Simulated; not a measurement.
# Charge state +1 of vanadium_Si in SiC (P6_3mc), part 2 of 2

How does the lattice of SiC (P6_3mc) respond to vanadium_Si at charge +1, and which states lie at the filling edge? The model is a cell of 108 host atoms with 1 Si taken out and 1 V put in.

Plane-wave PAW DFT, r2SCAN; relaxation and single points of a defect supercell at fixed charge in a uniform background.

So far: Set-up; Relaxation, r2SCAN.

### Step 3. Single point on the relaxed structure

Level of this step: plane-wave PAW DFT, r2SCAN; single point of a charged defect supercell on the structure relaxed with r2SCAN; PAW set soft_1.

Defect states can disperse in a cell of this size, so the energy is taken again at a 2×2×2 shifted mesh, on the relaxed structure. This run also reports how far each state near the gap is spread.

The sampling is now a 2×2×2 shifted mesh.

qp1.point/input.yaml reads:

```yaml
crystal:
  checkpoint: "../qp1.relax.run"
  host: checkpoint
total_charge: 1
basis:
  ecutwfc: 500
  xc_grid: 2
hamiltonian:
  xc: r2scan
  pseudopotentials: { kind: paw, paw: { folder: soft_1 } }
kpoints:
  mp_grid: { grid: [2, 2, 2], shift: [0.5, 0.5, 0.5] }
scf:
  occupations: { method: fermi_dirac, width: 0.01 }
  max_iter: 60
output:
  forces: true
  eigenvalues: true
  charged_corrections:
    epsilon: [7.09, 7.09, 7.35]
    static_epsilon: [10.43, 10.43, 10.95]
    defect_position: [0.666667, 0.666667, 0.499722]
  eigenstates: { localisation: true }
  populations: true
  band_densities: [{ bands: [v1, v1] }, { bands: [c1, c1] }]
  write_density: true
  write_potential: true
  volumetric_format: npy
  elf: true
checkpoint:
  read: "../qp1.relax.run"
  write: "../qp1.point.run"
  compress: false
  write_wavefunctions: false
  write_every: 100000
```

Command:

```console
dft run input.yaml --threads 4 --pin off --max-ram 15073MiB --backend cpu --events-out ev --progress --plain --runs-dir out
```

Numbers of over 12 decimals in the logs are rounded to 6 here.

The program printed:

```text
[...]
crystal.checkpoint: the structure is that of <dir>, a `relax` run, at its step 5: its result, under r2scan at a charge of 1 e; 108 atoms read, 0 with a starting moment; crystal.structure_sha256 for this input is
[...]
Crystal: 108 atoms, lattice volume = 1116.095 Å³
Basis set: ecut = 500 eV, 28399 PW (Γ), exchange–correlation on 144×144×240 points (8 copies of the dense FFT grid, shifted against one another)
Bands: 328, of which v1, the nominal top of the filled ones, is band 220 counted from 1 (219 counted from 0)
Symmetry: 1 space group operations
[...]
k-points: 4 of 8 (time reversal used)
[...]
Stability of the state it starts from, as read at its close in the unpolarized treatment: not read negative (Ritz values of 1 − χ₀K, real part plus size of imaginary part, from 0.99 to 1.3, by its mixing steps under no symmetry)
[...]
SCF iter   8: F=-50418.480086 eV  HF=-50418.480086 eV  |F-HF|=5.56e-9  |Δ(HF+E_count)|=   1.48e-8  Δρ=1.06e-6  dr2=1.50e-8  dr2_τ=1.03e-9  ethr=2.27e-11  ⟨swp⟩=13.5  Hψ=8409  notcnv=0
SCF 1 converged in 8 iterations: F = -50418.480086 eV  dr2 = 1.50e-8
[...]
SCF converged after 8 iterations
Free energy (F): -50418.480086 eV
[...]
Internal energy: -50418.480086 eV  (E = F + TS)
E sigma→0 (E₀):  -50418.480086 eV
Fermi energy:    10.143612 eV
[...]
--- Forces (eV/Å), atoms counted from 1 ---
  atom   1  Si     0.04534407    -0.02819777     0.03610848
  atom   2  Si    -0.03501081     0.02366627     0.02620972
  [... 2 atoms left out ...]
  atom   5  Si    -0.08267393    -0.09673692    -0.01593364
  [... 23 atoms left out ...]
  atom  29  Si     0.11225254    -0.04445944    -0.01677671
  [... 23 atoms left out ...]
  atom  53  Si     0.04869124     0.12887633    -0.01015358
  [... 5 atoms left out ...]
  atom  59  C     -0.28767204    -0.13282332    -0.10573799
  [... 11 atoms left out ...]
  atom  71  C     -0.04476818     0.01918062    -0.01637517
  [... 17 atoms left out ...]
  atom  89  Si     0.07634483    -0.07481392    -0.01097412
  [... 9 atoms left out ...]
  atom  99  Si     0.04113495    -0.00214879     0.10567072
  [... 1 atom left out ...]
  atom 101  V      0.19035553    -0.09602627     0.11176183
  [... 2 atoms left out ...]
  atom 104  C      0.05590236    -0.05683758    -0.01958550
  [... 2 atoms left out ...]
  atom 107  C     -0.04422361     0.31001010    -0.09412842
  [... 1 atom left out ...]
  max |Σ_I F_I| component: 6.62e-2 eV/Å
[...]
F Makov-Payne    = n/a  (the rows are of the electrons' constant alone; dft place-levels tells what screens the charge)
[...]
--- Band table (eV) ---
[...]
[... further k-points left out ...]
--- Löwdin populations: 108 sites ---
  site symbol       q [e]
     0     Si      2.9254
     1     Si      2.9269
  [... 2 atoms left out ...]
     4     Si      2.9505
  [... 23 atoms left out ...]
    28     Si      2.9460
  [... 23 atoms left out ...]
    52     Si      2.9507
  [... 5 atoms left out ...]
    58      C      4.9420
  [... 11 atoms left out ...]
    70      C      4.9417
  [... 17 atoms left out ...]
    88     Si      2.9462
  [... 9 atoms left out ...]
    98     Si      2.9483
  [... 1 atom left out ...]
   100      V     11.7219
  [... 2 atoms left out ...]
   103      C      4.9373
  [... 2 atoms left out ...]
   106      C      4.9424
  [... 1 atom left out ...]
  spilling = 0.009849 (of n_electrons = 440.000000)
--- Band densities, each state counted as filled ---
  window                                       electrons  max residual (eV)  cut levels
  bands: [v1, v1]                               2.000000             2.1e-9           0
  bands: [c1, c1]                               2.000000             1.5e-4           0
```

Elapsed: 3.8 min, on 4 threads of Arm Neoverse V1, shared host; peak memory 8.2 GiB; 15 min of CPU time.

The column dr2 measures how far the density is from self-consistency, as an energy; F and HF (Harris–Foulkes) agree once it is small.

Under r2SCAN at a 2×2×2 shifted mesh the largest force component on this structure is 0.31 eV/Å, so it isn't at rest in these settings.

From eigenstates.tsv, first k-point; energies on the run's zero. The participation number counts the atoms that a state is spread over, of 108; bands count from 0.

```
spin  band  energy (eV)  occupation  participation  largest share on  share
both   214        8.756        2.00           67.1               C79   0.03
both   215        8.816        2.00           69.2              C106   0.03
both   216        8.943        2.00           74.2              C108   0.03
both   217        8.993        2.00           72.0               C94   0.03
both   218        9.074        2.00           65.2               C91   0.03
both   219        9.196        2.00           72.5               C12   0.02
both   220       10.907        0.00            2.2              V101   0.68
both   221       11.038        0.00            2.2              V101   0.67
both   222       11.692        0.00            8.6              V101   0.32
both   223       11.815        0.00            9.5              V101   0.30
both   224       11.999        0.00            5.3              V101   0.41
```

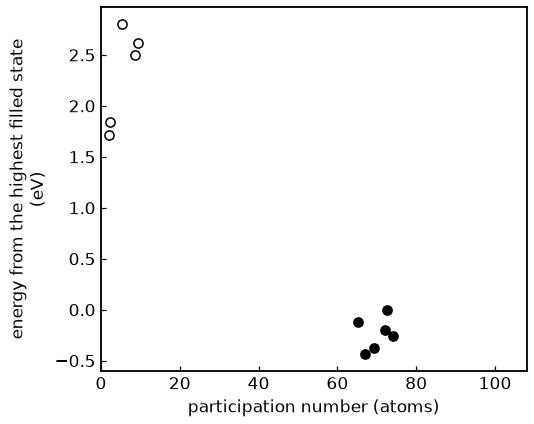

States next to the filling edge at the first k-point: energy against spread. Filled marks are occupied, open marks empty.

Under r2SCAN at the first k-point of a 2×2×2 shifted mesh, the highest filled state is spread over 73 of 108 atoms, and the lowest empty one, 1.71 eV above it, is spread over 2 of 108 atoms.

Valence electrons by atom (Löwdin), nearest atoms first, with the excess over far atoms of the same element, which can also hold differences between inequivalent host sites (the log counts sites from 0):

```
atom  distance from the centre (Å)  electrons  excess
V101                          0.03     11.722       -
C107                          1.91      4.942  -0.030
 C59                          1.91      4.942  -0.031
C104                          1.92      4.937  -0.035
 C71                          1.93      4.942  -0.031
Si29                          3.09      2.946   0.011
Si89                          3.09      2.946   0.011
 Si5                          3.09      2.950   0.016
```

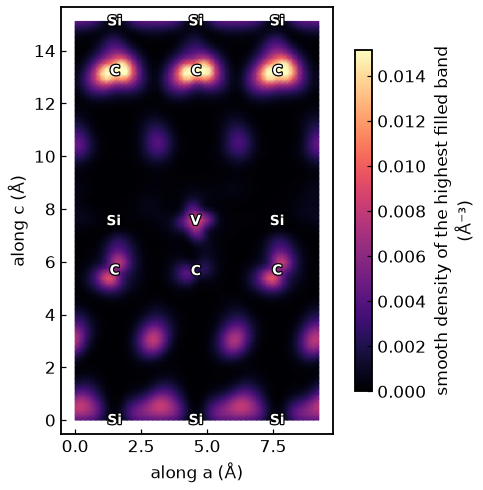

Smooth density of the highest filled band in the ac plane at fractional y = 0.667, through the centre, with atoms of Si and C and V within 0.45 Å of it.

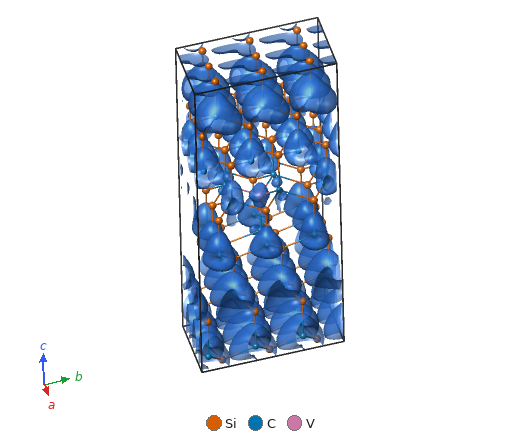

Surface of smooth density of the highest filled band = 0.0029 Å⁻³, which holds about 70 % of the integral of its size.

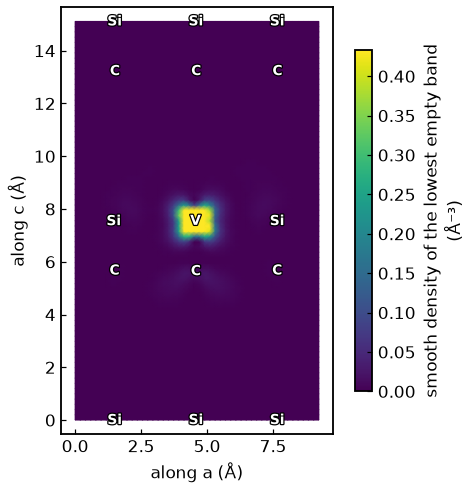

Smooth density of the lowest empty band in the ac plane at fractional y = 0.667, through the centre, with atoms of Si and C and V within 0.45 Å of it.

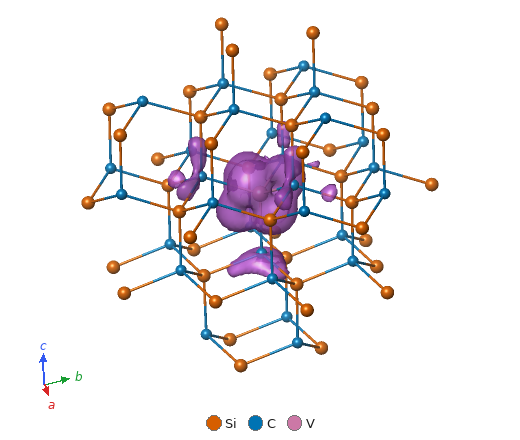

Surface of smooth density of the lowest empty band = 0.016 Å⁻³, which holds about 70 % of the integral of its size. Atoms within 5.5 Å of the centre are drawn.

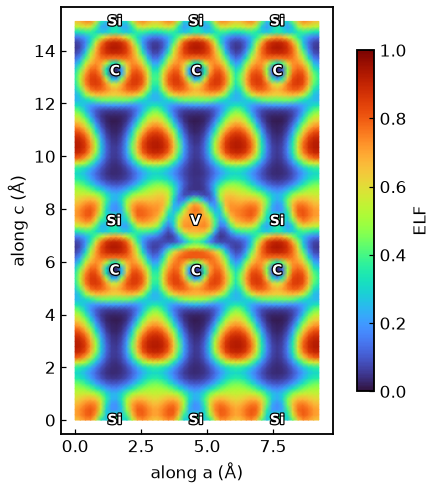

ELF in the ac plane at fractional y = 0.667, through the centre, with atoms of Si and C and V within 0.45 Å of it. It is the smooth field of the valence electrons, not physical close to the nuclei.

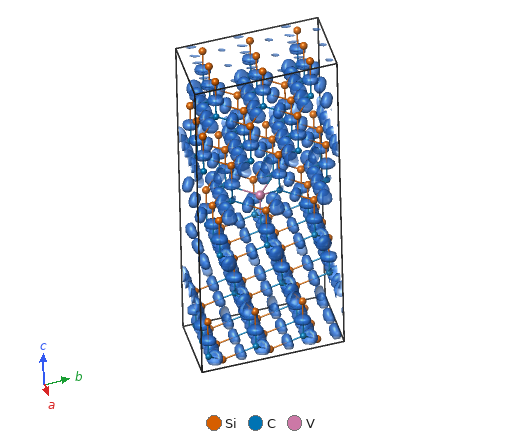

Surface of ELF = 0.85.

### Step 4. Outcome

| Quantity | Value |
| --- | --- |
| charge | +1 |
| total moment | none, the run has no spin polarisation |
| energy gained in the first finished relaxation of this state as set up | 3.81 eV, from the randomly displaced start |
| largest displacement from the ideal sites | 0.05 Å |
| neighbours of V101 | C 1.90, C 1.92, C 1.92, C 1.92, Si 3.09, Si 3.09, Si 3.09, Si 3.10, Si 3.10, Si 3.10, Si 3.10, Si 3.11, Si 3.11, Si 3.11 Å |
| correction by place-levels, image charge and alignment (r2SCAN) | 0.23 eV |
| move of V101 off its site | 0.03 Å |
| highest filled state at the first k-point | spread over 73 of 108 atoms |
| lowest empty state at the first k-point | 1.71 eV above it, spread over 2 of 108 atoms |

In words: At charge +1 the cell relaxes by 3.81 eV from its start (a figure that depends in part on that start) in its first finished relaxation; after the last one (r2SCAN) atoms stand up to 0.05 Å from the ideal sites; at the first k-point the highest filled state is spread over 73 of 108 atoms and the lowest empty one lies 1.71 eV above it. place-levels (r2SCAN) holds charge +1 at 0 μB, and puts (+1/0) at 1.04 eV above the valence top, with a gap of 2.37 eV. The energy fell by 3.815 eV from the randomly displaced start; against the sites as typed, C71 ends farthest off, by 0.05 Å, once the mean shift is taken out. Against a neutral run at the same places, place-levels reads the difference in charge as narrow (1.17 Å where it is widest against the cell, wide from 1.39 Å); the carrier so read can be that of either run. What this leaves open: r2SCAN makes the gap too small and tends to spread out bound carriers; force components of up to 0.31 eV/Å remain in a run at the final settings.

[Logs are printed without paths, hosts, clocks, repeated set-up lines and the standing remarks that a program may print on its own settings, such as how far it seeks lower states.]

[Hosts, paths, dates, database ids (printed as entryN), source tags and the programs' standing remarks are cut or masked in the printed files.]

[A defect's name tells the site on which it was built; relaxed atoms can leave that site.]

[For some hosts the program warned that the k-mesh of the response run may be too coarse for force constants and the static dielectric constant; such warnings are not shown here.]
